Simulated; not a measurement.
# SiC (P6_3mc): H_C, q = −1

One charge state (−1) of a hydrogen on a lattice site in SiC (P6_3mc), run in a cell of 108 host atoms with 1 C taken out and 1 H put in.

Calculated with an electronic-structure code; plane-wave PAW DFT, r2SCAN and PBEsol; relaxation and single points of a defect supercell at fixed charge in a uniform background.

### 1. The starting structure

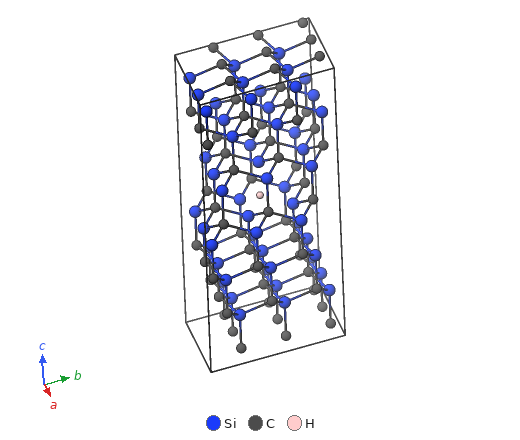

The starting structure, seen slightly off an axis (silicon blue, carbon dark grey, hydrogen pink). Bonds to atoms that aren't drawn are left out. Some periodic images of atoms are drawn too.

The cell holds 108 atoms: 54 Si, 53 C and 1 H. Its edges and angles: a = 9.236 Å, b = 9.236 Å, c = 15.108 Å, α = 90.0°, β = 90.0°, γ = 120.0°. It derives from SiC (space group P6_3mc). Nearest the centre at fractional (0.556, 0.444, 0.542): H59 at 0.00 Å, Si89 at 1.89 Å, Si53 at 1.89 Å, Si101 at 1.89 Å, Si51 at 1.89 Å, C23 at 3.08 Å, C47 at 3.08 Å, C11 at 3.08 Å. The cell carries charge −1.

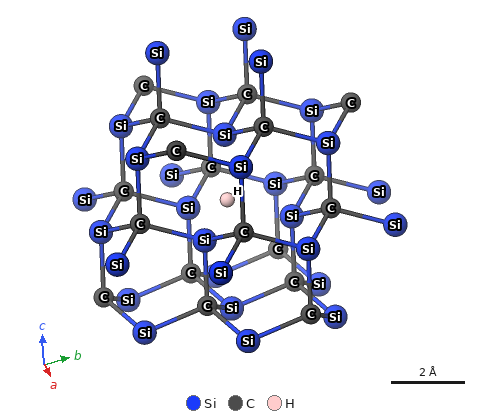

The atoms within 5 Å of the centre.

Screening for the image-charge correction: ε∞ = (7.09, 7.09, 7.35), ε0 = (10.43, 10.43, 10.95), computed on the host (DFPT, PBEsol, on the r2SCAN cell), and a cell off the functional's own equilibrium shifts the ionic part.

The cell's shortest repeat is 9.2 Å.

The total moment is held at 2 μB.

### 2. Geometry, r2SCAN

Random displacements of about 0.05 Å break the site symmetry at the start, so that the relaxation can reach a distorted minimum if there is one. Forces are taken at one point at (¼, ¼, ¼). The cell holds 1 electron more than the neutral one, with a uniform background that keeps it neutral on the whole. The moment is locked at 2 μB to get this spin state; other moments, where tried, are runs of their own.

The input, qm1_M2.relax/input.yaml:

```yaml
crystal:
  lattice:
    - [9.23599493, 0.0, 0.0]
    - [-4.61799746, 7.99860624, 0.0]
    - [0.0, 0.0, 15.1078644]
  atoms:
    - { symbol: Si, position: [0.11111111, 0.22222222, 0.8329854] }
    - { symbol: Si, position: [0.22222222, 0.11111111, 0.3329854] }
    - { symbol: Si, position: [0.22222222, 0.11111111, 0.66650102] }
[... 1 atom line left out ...]
    - { symbol: Si, position: [0.0, 0.0, 0.49972248] }
[... 3 atom lines left out ...]
    - { symbol: C, position: [0.11111111, 0.22222222, 0.70799668] }
[... 1 atom line left out ...]
    - { symbol: C, position: [0.22222222, 0.11111111, 0.54152848] }
[... 2 atom lines left out ...]
    - { symbol: Si, position: [0.22222222, 0.44444444, 0.3329854] }
    - { symbol: Si, position: [0.22222222, 0.44444444, 0.66650102] }
[... 1 atom line left out ...]
    - { symbol: Si, position: [0.0, 0.33333333, 0.49972248] }
[... 5 atom lines left out ...]
    - { symbol: C, position: [0.22222222, 0.44444444, 0.54152848] }
[... 5 atom lines left out ...]
    - { symbol: Si, position: [0.0, 0.66666667, 0.49972248] }
[... 2 atom lines left out ...]
    - { symbol: C, position: [0.0, 0.66666667, 0.37436694] }
[... 4 atom lines left out ...]
    - { symbol: Si, position: [0.44444444, 0.22222222, 0.8329854] }
    - { symbol: Si, position: [0.55555556, 0.11111111, 0.3329854] }
    - { symbol: Si, position: [0.55555556, 0.11111111, 0.66650102] }
[... 1 atom line left out ...]
    - { symbol: Si, position: [0.33333333, 0.0, 0.49972248] }
[... 2 atom lines left out ...]
    - { symbol: C, position: [0.33333333, 0.0, 0.37436694] }
    - { symbol: C, position: [0.44444444, 0.22222222, 0.70799668] }
[... 1 atom line left out ...]
    - { symbol: C, position: [0.55555556, 0.11111111, 0.54152848] }
[... 1 atom line left out ...]
    - { symbol: Si, position: [0.44444444, 0.55555556, 0.8329854] }
    - { symbol: Si, position: [0.55555556, 0.44444444, 0.3329854] }
    - { symbol: Si, position: [0.55555556, 0.44444444, 0.66650102] }
[... 1 atom line left out ...]
    - { symbol: Si, position: [0.33333333, 0.33333333, 0.49972248] }
[... 2 atom lines left out ...]
    - { symbol: C, position: [0.33333333, 0.33333333, 0.37436694] }
    - { symbol: C, position: [0.44444444, 0.55555556, 0.70799668] }
[... 1 atom line left out ...]
    - { symbol: H, position: [0.55555556, 0.44444444, 0.54152848] }
[... 2 atom lines left out ...]
    - { symbol: Si, position: [0.55555556, 0.77777778, 0.3329854] }
    - { symbol: Si, position: [0.55555556, 0.77777778, 0.66650102] }
[... 1 atom line left out ...]
    - { symbol: Si, position: [0.33333333, 0.66666667, 0.49972248] }
[... 2 atom lines left out ...]
    - { symbol: C, position: [0.33333333, 0.66666667, 0.37436694] }
[... 2 atom lines left out ...]
    - { symbol: C, position: [0.55555556, 0.77777778, 0.54152848] }
[... 5 atom lines left out ...]
    - { symbol: Si, position: [0.66666667, 0.0, 0.49972248] }
[... 3 atom lines left out ...]
    - { symbol: C, position: [0.77777778, 0.22222222, 0.70799668] }
[... 3 atom lines left out ...]
    - { symbol: Si, position: [0.77777778, 0.55555556, 0.8329854] }
    - { symbol: Si, position: [0.88888889, 0.44444444, 0.3329854] }
    - { symbol: Si, position: [0.88888889, 0.44444444, 0.66650102] }
[... 1 atom line left out ...]
    - { symbol: Si, position: [0.66666667, 0.33333333, 0.49972248] }
[... 2 atom lines left out ...]
    - { symbol: C, position: [0.66666667, 0.33333333, 0.37436694] }
    - { symbol: C, position: [0.77777778, 0.55555556, 0.70799668] }
[... 1 atom line left out ...]
    - { symbol: C, position: [0.88888889, 0.44444444, 0.54152848] }
[... 2 atom lines left out ...]
    - { symbol: Si, position: [0.88888889, 0.77777778, 0.3329854] }
    - { symbol: Si, position: [0.88888889, 0.77777778, 0.66650102] }
[... 1 atom line left out ...]
    - { symbol: Si, position: [0.66666667, 0.66666667, 0.49972248] }
[... 2 atom lines left out ...]
    - { symbol: C, position: [0.66666667, 0.66666667, 0.37436694] }
    - { symbol: C, position: [0.77777778, 0.88888889, 0.70799668] }
[... 1 atom line left out ...]
    - { symbol: C, position: [0.88888889, 0.77777778, 0.54152848] }
    - { symbol: C, position: [0.77777778, 0.88888889, 0.04152848] }
  host:
    repeats: [3, 3, 1]
    atoms:
      - { symbol: Si, position: [0.33333333, 0.66666667, 0.8329854] }
      - { symbol: Si, position: [0.66666667, 0.33333333, 0.3329854] }
      # ... 10 more atoms of the perfect host
total_charge: -1
basis:
  ecutwfc: 500
  xc_grid: 2
hamiltonian:
  xc: r2scan
  pseudopotentials: { kind: paw, paw: { folder: soft_1 } }
kpoints:
  mp_grid: { grid: [1, 1, 1], shift: [0.25, 0.25, 0.25] }
magnetization:
  spin_polarized: true
  initial_magnetization: 2
  spin_locking: { lock_magnetization: hard }
scf:
  occupations: { method: fixed }
  max_iter: 100
output:
  forces: true
  charged_corrections:
    epsilon: [7.09, 7.09, 7.35]
    static_epsilon: [10.43, 10.43, 10.95]
    defect_position: [0.555556, 0.444444, 0.541528]
relax:
  f_tol: 0.02
  max_steps: 80
  random_displacement: { amplitude: 0.05, seed: 4023 }
checkpoint:
  write: "../qm1_M2.relax.run"
  compress: false
  write_wavefunctions: true
  write_every: 100000
```

Started as:

```sh
> dft run input.yaml --threads 4 --pin off --max-ram 15073MiB --backend cpu --events-out ev --progress --plain --runs-dir out
```

Numbers of over 12 decimals in the logs are rounded to 6 here.

The log of the run:

```text
[... repeated set-up lines and file paths are left out, and long positions are rounded to six places ...]
Warning: This run holds its total moment fixed (magnetization.spin_locking.lock_magnetization: hard) and mixes its density by anderson or broyden (scf.mixing.algorithm, typed or taken by auto). [...]
Engine: dft, aarch64-unknown-linux-gnu
Pseudopotentials: kind: paw
Pseudopotential: Si, paw, valence charge 4, recommended cutoff 500 eV (meta_gga), soft_1/Si.paw
Pseudopotential: C, paw, valence charge 4, recommended cutoff 500 eV (meta_gga), soft_1/C.paw
Pseudopotential: H, paw, valence charge 1, recommended cutoff 500 eV (meta_gga), soft_1/H.paw
Functional definition: r2SCAN
  parameter k0 = 0.174
  parameter k1 = 0.065
  parameter a1 = 4.9479
  exchange = r2scan_x(k0 = k0, k1 = k1, a1 = a1)
  correlation = r2scan_c
Crystal: 108 atoms, lattice volume = 1116.095 Å³
Basis set: ecut = 500 eV, 28399 PW (Γ), exchange–correlation on 144×144×240 points (8 copies of the dense FFT grid, shifted against one another)
Bands: 324, of which v1, the nominal top of the filled ones, is band 215 counted from 1 (214 counted from 0)
Symmetry: 1 space group operations
k-points: 1
Non-local potential: Si, projectors of the file, l = 0: 2, l = 1: 2, l = 2: 1
Non-local potential: C, projectors of the file, l = 0: 2, l = 1: 2, l = 2: 1
Non-local potential: H, projectors of the file, l = 0: 2, l = 1: 1
PAW form: soft (Blöchl's): semilocal exchange-correlation on the pseudo side does not see the compensation charge
PAW frozen core: Si, regenerated for the run's functional (the file was generated under x = pbe(κ = 0.804, μ = 0.219515), c = pbe(β = 0.066725))
PAW frozen core: C, regenerated for the run's functional (the file was generated under x = pbe(κ = 0.804, μ = 0.219515), c = pbe(β = 0.066725))
PAW one-centre angular grid: Si, 302 points (default); XC on 160 Gauss nodes
PAW one-centre angular grid: C, 302 points (default); XC on 219 of its mesh's 2255 points in the sphere
PAW one-centre angular grid: H, 302 points (default); XC on 160 Gauss nodes
Initial density: superposition of atomic densities (chi_scale 0.1, normalization cell)
Starting moments: Σ|m| = 2 μB on 108 of 108 sites
Initial wavefunctions: pseudopotential atomic-orbital guess
Functional: x = r2scan, c = r2scan; τ floored in thin density (d = 2e-4 eV/Å³)
SCF iter   1: F=—  HF=-47948.902126 eV  |F-HF|=—  |Δ(HF+E_count)|=         —  Δρ=7.12e-2 (↑7.05e-2 ↓7.12e-2)  dr2=2.78e2  dr2_τ=7.32e0  dr2_m=1.34e-1  M=2.000 μB ∫|m|=2.009 μB  β_m=1.20  ethr=3.10e-3  ⟨swp⟩=5.0  Hψ=2218  notcnv=0  defer=210
preconditioner: auto → Resta (q_TF=auto, 2.327 Å⁻¹)  ε∞=3.8  [insulator: Δε(μ)=0.338 eV  Ē_g=13.697 eV  n_scr=244 (ndim 8)  ℏωp=23.0 eV  f_vac=0.000  ε∞_Penn≈3.8]
spin=Collinear: Resta preconditioning applied to the charge; magnetization (m = ρ↑ − ρ↓) channel mixes plain (no charge-response kernel on spin).
SCF iter   2: F=—  HF=-47894.933406 eV  |F-HF|=—  |Δ(HF+E_count)|=    5.40e1  Δρ=4.12e-2 (↑4.12e-2 ↓4.11e-2)  dr2=9.03e1  dr2_τ=3.77e-1  dr2_m=4.69e-3  M=2.000 μB ∫|m|=2.169 μB  β_m=1.20  ethr=3.10e-3  ⟨swp⟩=3.0  Hψ=1108  notcnv=0  defer=214  κ⁻¹=1.0e0(r=1)
SCF iter   3: F=—  HF=-47878.212687 eV  |F-HF|=—  |Δ(HF+E_count)|=    1.67e1  Δρ=1.56e-2 (↑1.56e-2 ↓1.56e-2)  dr2=7.54e0  dr2_τ=3.39e-2  dr2_m=1.83e-3  M=2.000 μB ∫|m|=2.300 μB  β_m=1.20  ethr=3.10e-3  ⟨swp⟩=3.0  Hψ=999  notcnv=0  defer=212  κ⁻¹=6.2e-2(r=2)
SCF iter   4: F=—  HF=-47878.965853 eV  |F-HF|=—  |Δ(HF+E_count)|=   7.53e-1  Δρ=1.03e-2 (↑1.03e-2 ↓1.03e-2)  dr2=2.69e0  dr2_τ=1.44e-2  dr2_m=2.79e-4  M=2.000 μB ∫|m|=2.275 μB  β_m=1.20  ethr=1.75e-3  ⟨swp⟩=2.5  Hψ=919  notcnv=0  defer=214  κ⁻¹=3.5e-3(r=3)
SCF iter   5: F=—  HF=-47879.418993 eV  |F-HF|=—  |Δ(HF+E_count)|=   4.53e-1  Δρ=1.22e-3 (↑1.22e-3 ↓1.12e-3)  dr2=4.37e-2  dr2_τ=7.45e-4  dr2_m=6.54e-4  M=2.000 μB ∫|m|=2.243 μB  β_m=1.20  ethr=6.24e-4  ⟨swp⟩=2.0  Hψ=771  notcnv=0  defer=213  κ⁻¹=7.5e-5(r=4)
SCF iter   6: F=—  HF=-47879.422276 eV  |F-HF|=—  |Δ(HF+E_count)|=   3.28e-3  Δρ=6.99e-4 (↑6.73e-4 ↓6.99e-4)  dr2=1.48e-2  dr2_τ=8.42e-5  dr2_m=8.27e-5  M=2.000 μB ∫|m|=2.252 μB  β_m=1.20  ethr=1.02e-5  ⟨swp⟩=2.0  Hψ=770  notcnv=0  defer=214  κ⁻¹=5.2e-5(r=5)
SCF iter   7: F=—  HF=-47879.424953 eV  |F-HF|=—  |Δ(HF+E_count)|=   2.68e-3  Δρ=3.37e-4 (↑3.28e-4 ↓3.37e-4)  dr2=2.97e-3  dr2_τ=1.74e-5  dr2_m=2.47e-5  M=2.000 μB ∫|m|=2.253 μB  β_m=1.20  ethr=3.45e-6  ⟨swp⟩=2.0  Hψ=770  notcnv=0  defer=214  κ⁻¹=7.5e-6(r=6)
SCF iter   8: F=—  HF=-47879.425402 eV  |F-HF|=—  |Δ(HF+E_count)|=   4.49e-4  Δρ=1.65e-4 (↑1.63e-4 ↓1.65e-4)  dr2=7.48e-4  dr2_τ=5.31e-6  dr2_m=9.13e-6  M=2.000 μB ∫|m|=2.246 μB  β_m=1.20  ethr=6.90e-7  ⟨swp⟩=2.0  Hψ=982  notcnv=0  defer=214  κ⁻¹=3.3e-6(r=7)
SCF iter   9: F=—  HF=-47879.425777 eV  |F-HF|=—  |Δ(HF+E_count)|=   3.75e-4  Δρ=3.60e-5 (↑3.24e-5 ↓3.60e-5)  dr2=4.93e-5  dr2_τ=3.15e-7  dr2_m=1.44e-6  M=2.000 μB ∫|m|=2.243 μB  β_m=1.20  ethr=1.74e-7  ⟨swp⟩=2.0  Hψ=766  notcnv=0  defer=214  κ⁻¹=3.0e-7(r=8)
SCF iter  10: F=—  HF=-47879.425783 eV  |F-HF|=—  |Δ(HF+E_count)|=   6.01e-6  Δρ=1.78e-5 (↑1.76e-5 ↓1.78e-5)  dr2=1.02e-5  dr2_τ=7.85e-8  dr2_m=7.46e-8  M=2.000 μB ∫|m|=2.245 μB  β_m=1.20  ethr=2.33e-9  ⟨swp⟩=4.5  Hψ=1841  notcnv=0  κ⁻¹=1.5e-7(r=8)
[...]
NSCF: frozen V_eff on 1 k-points
the band table was solved once a step of the walk had ended and its energy, with any forces and stress, was formed, with the checks that follow a solve (3389 applications of the Hamiltonian). They found nothing against the state; [...]
iter 1 solved again at ethr=1.22e-11 eV; its pass at ethr=3.10e-3 eV (dr2=5.24e-8 eV) is discarded
SCF iter   1: F=—  HF=-47884.010166 eV  |F-HF|=—  |Δ(HF+E_count)|=         —  Δρ=1.33e-6 (↑1.33e-6 ↓1.30e-6)  dr2=5.24e-8  dr2_τ=3.15e-10  dr2_m=2.41e-10  M=2.000 μB ∫|m|=2.218 μB  β_m=1.20  ethr=1.22e-11  ⟨swp⟩=1.0  Hψ=1800  notcnv=0
SCF iter   2: F=-47884.010166 eV  HF=-47884.010166 eV  |F-HF|=1.46e-8  |Δ(HF+E_count)|=   1.19e-8  Δρ=9.72e-7 (↑9.67e-7 ↓9.72e-7)  dr2=2.78e-8  dr2_τ=1.63e-10  dr2_m=1.38e-11  M=2.000 μB ∫|m|=2.218 μB  ethr=1.22e-11  ⟨swp⟩=3.0  Hψ=1410  notcnv=0
SCF 20 converged in 2 iterations: F = -47884.010166 eV  dr2 = 2.78e-8
NSCF: frozen V_eff on 1 k-points
the band table was solved once a step of the walk had ended and its energy, with any forces and stress, was formed, with the checks that follow a solve (2096 applications of the Hamiltonian). They found nothing against the state; [...]
SCF converged after 2 iterations
Stability not checked: this state was not tested for a lower state beside it, because the mixer in use, unlike msr1, does not test its closes by its own steps (another_mixer; see scf.mixing.algorithm and scf.lower_state_search)
Magnetization: 2.0000 μB (216.0000 up, 214.0000 down)
Absolute magnetization: 2.2234 μB (∫|ρ↑−ρ↓|, with the PAW one-centre terms)
Spin contamination: 0.0218 ħ² per cell (⟨S²⟩ above its minimum at these occupations)
Per-site moments (μB) at R_I (Å): [(9.47445086617836e-5, 0.776323), (0.00135047, 0.772891), (0.000935707, 0.775718), [... 105 left out ...]
Free energy (F): -47884.010166 eV
Harris-Foulkes:  -47884.010166 eV  (|F-HF|=1.46e-8)
Internal energy: -47884.010166 eV  (E = F + TS)
E sigma→0 (E₀):  -47884.010166 eV
Fermi energy:    11.218662 (↑ 11.218662, ↓ 9.913749) eV
--- Per-component energies (eV) ---
  E_band       = 1346.262947
  E_kinetic    = 7148.662173
  E_local      = -5132.888430  (includes V_loc(G=0)·N_el)
  E_nonlocal   = 2361.192549
  E_hartree    = 1748.696489
  E_xc         = -5449.448295
  E_vxc        = -6324.317115  (∫ρ·V_xc dr)
  E_paw        = -33373.719795  (= ΣΔE_a)
  E_vpaw       = -498.028779  (= ΣTr[D̂ρ^β])
  E_aug_tail   = 0.000715  (compensation charges beyond the density's cutoff)
  E_vtau       = 294.248653  (kinetic-family band-sum trace: ∫τ·v_τ [+ j·A + Jᵃ·Aᵃ] dr)
  E_ewald      = -15181.065169
  E_core_change = -5.440403  (= ΣΔE_core)
  E_smearing   = -0.000000  (= −TS)
  E_closure    = 0.000000  (closes the sum)
  E_deformation_potential = -17.999422  (in the stress; not in F)
  Σ components = -47884.010166   (vs F -47884.010166, Δ=0.00e0)
--- Forces (eV/Å), atoms counted from 1 ---
  atom   1  Si    -0.00006139     0.00026675    -0.00103055
  atom   2  Si     0.00046952     0.00043635     0.00004050
  [... 8 atoms left out ...]
  atom  11  C     -0.00359202    -0.00417608    -0.00238823
  [... 11 atoms left out ...]
  atom  23  C     -0.00754116     0.00145980    -0.00007242
  [... 23 atoms left out ...]
  atom  47  C      0.00141947     0.00528563    -0.00341259
  [... 3 atoms left out ...]
  atom  51  Si    -0.00410164    -0.00191771    -0.00519823
  [... 1 atom left out ...]
  atom  53  Si    -0.00274307     0.00859368     0.00127451
  [... 5 atoms left out ...]
  atom  59  H      0.00276709    -0.00022110     0.00090359
  [... 11 atoms left out ...]
  atom  71  C      0.00106314     0.00139166     0.00022775
  [... 17 atoms left out ...]
  atom  89  Si     0.00847497    -0.00196962    -0.00424989
  [... 11 atoms left out ...]
  atom 101  Si    -0.00336372    -0.00709557    -0.00419113
  [... 5 atoms left out ...]
  atom 107  C      0.00230519    -0.00181218     0.00025656
  [... 1 atom left out ...]
  max |Σ_I F_I| component: 8.71e-2 eV/Å
--- Charged-cell corrections in eV (Makov–Payne, q = -1.000 e, ε = [10.430, 10.430, 10.950]) ---
  F (periodic)     = -47884.010166  (uncorrected; the corrections below are reported, never added to it)
  E_corr1          = +0.166523  (monopole, q²α_M/2ε̄L, of the cell on which ε is isotropic)
  F Makov-Payne    = -47883.843643  (F + E_corr1; no measured alignment; for a localised charge, not one spread in a band: unchecked)
  no potential alignment in this run, which stands beside a crystal: run the host's input off dft write-host-input, and read the two finished runs by dft place-levels (neither reads a slab, a wire or a sheet, whose cell leaves a vacuum)
--- Band table (eV) ---
  k-point 0 ↑: bands = ["-6.5284", "-6.2105", "-6.0577", "-6.0193", [... 316 left out ...] "18.0354", "18.0605", "18.0929", "18.1248"]
  k-point 0 ↓: bands = ["-6.5188", "-6.1911", "-6.0492", "-6.0086", [... 316 left out ...] "18.0659", "18.0842", "18.1270", "18.1610"]
--- Relaxed structure (19 steps of the walk, 17 accepted, 0 SCFs on fresh bases) ---
  F+E_penalty+E_count = -47884.01016569 eV   max|allowed force component| = 8.501e-3 eV/Å
  atoms:
    - { symbol: Si, position: [0.112901, 0.223632, 0.832605] }
    - { symbol: Si, position: [0.220176, 0.111033, 0.332798] }
    [... 8 atoms left out ...]
    - { symbol: C, position: [0.216467, 0.107262, 0.541239] }
    [... 11 atoms left out ...]
    - { symbol: C, position: [0.222085, 0.445147, 0.541843] }
    [... 23 atoms left out ...]
    - { symbol: C, position: [0.556241, 0.110525, 0.541490] }
    [... 3 atoms left out ...]
    - { symbol: Si, position: [0.562546, 0.453560, 0.659997] }
    [... 1 atom left out ...]
    - { symbol: Si, position: [0.324717, 0.327662, 0.497538] }
    [... 5 atoms left out ...]
    - { symbol: H, position: [0.495598, 0.338728, 0.509492] }
    [... 11 atoms left out ...]
    - { symbol: C, position: [0.556246, 0.778602, 0.542336] }
    [... 17 atoms left out ...]
    - { symbol: Si, position: [0.667656, 0.335716, 0.500253] }
    [... 11 atoms left out ...]
    - { symbol: Si, position: [0.661401, 0.652814, 0.505923] }
    [... 5 atoms left out ...]
    - { symbol: C, position: [0.889794, 0.778947, 0.542375] }
    [... 1 atom left out ...]
```

Run time: 17 min. Hardware: 4 threads of Arm Neoverse V2, shared host; peak memory 5.2 GiB; 68 min of CPU time.

The steps of the relaxation:

```tsv
step	energy less that of the first step (eV)	largest force component (eV/Å)
1	0.0000	2.3636
2	-3.0309	1.3077
3	-4.0280	0.9295
4	-4.3056	0.7022
5	-4.3977	0.9887
6	-4.4528	0.2255
7	-4.4545	0.2125
8	-4.4667	0.1115
9	-4.4769	0.1702
10	-4.4891	0.1385
11	-4.5157	0.1705
12	-4.5374	0.1969
13	-4.5687	0.2215
14	-4.5681	0.2381
15	-4.5733	0.3344
16	-4.5805	0.2203
17	-4.5577	0.3591
18	-4.5841	0.0390
19	-4.5844	0.0085
```

Relaxation steps 14, 17 were tried and not accepted.

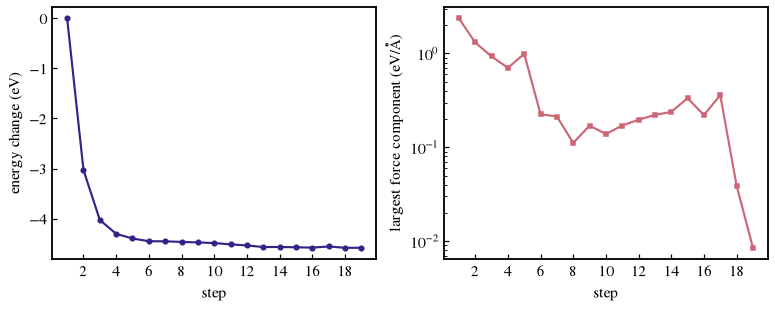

Energy and largest force along the relaxation.

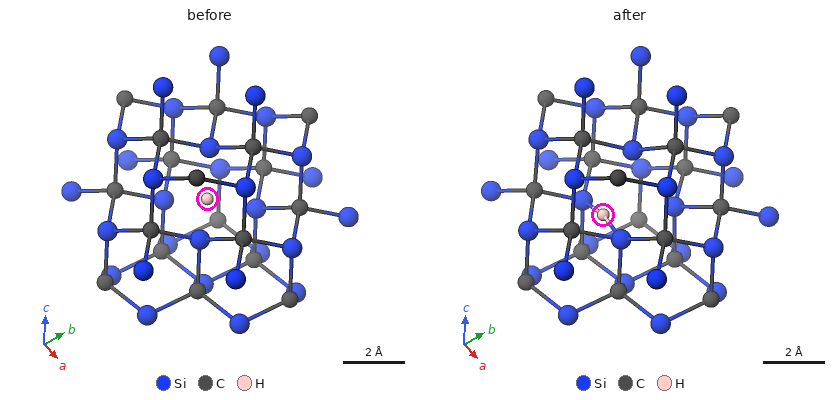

Before and after: the atoms that start within 5 Å of the centre. H59, which moves most, is ringed if it is among them.

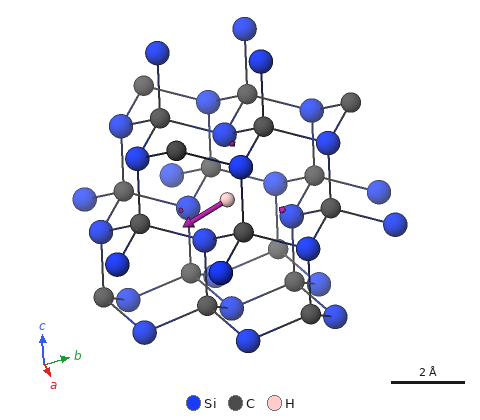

Displacements in the relaxation from the typed sites near the centre, exaggerated, the mean shift taken out; the longest in the cell stands for 0.98 Å.

The atoms that moved most (Å, from the sites as typed, ahead of the random displacement, the mean shift of all atoms taken out):

```tsv
atom	dx	dy	dz	length
H59	-0.065	-0.846	-0.482	0.976
Si101	0.016	-0.111	0.096	0.148
Si51	0.023	0.073	-0.096	0.122
Si53	-0.053	-0.046	-0.031	0.076
C93	0.024	0.032	0.025	0.047
C11	-0.035	-0.031	-0.002	0.047
C56	-0.038	-0.003	-0.026	0.047
C45	0.005	0.029	-0.017	0.033
```

The largest force component ends at 0.0085 eV/Å, within the tolerance of 0.02 eV/Å. The energy fell by 4.58 eV, counted from the randomly displaced start.

Neighbours of H59 at the end:

```tsv
atom	distance (Å)
Si53	1.540
Si89	1.609
C11	2.436
Si51	2.454
C47	2.484
Si101	2.514
C56	2.564
C92	2.600
```

(Continued in part 2 of 2.)

[Logs are printed without paths, hosts, clocks, repeated set-up lines and the standing remarks that a program may print on its own settings, such as how far it seeks lower states.]

[Hosts, paths, dates, database ids (printed as entryN), source tags and the programs' standing remarks are cut or masked in the printed files.]

[A defect's name tells the site on which it was built; relaxed atoms can leave that site.]

[For some hosts the program warned that the k-mesh of the response run may be too coarse for force constants and the static dielectric constant; such warnings are not shown here.]
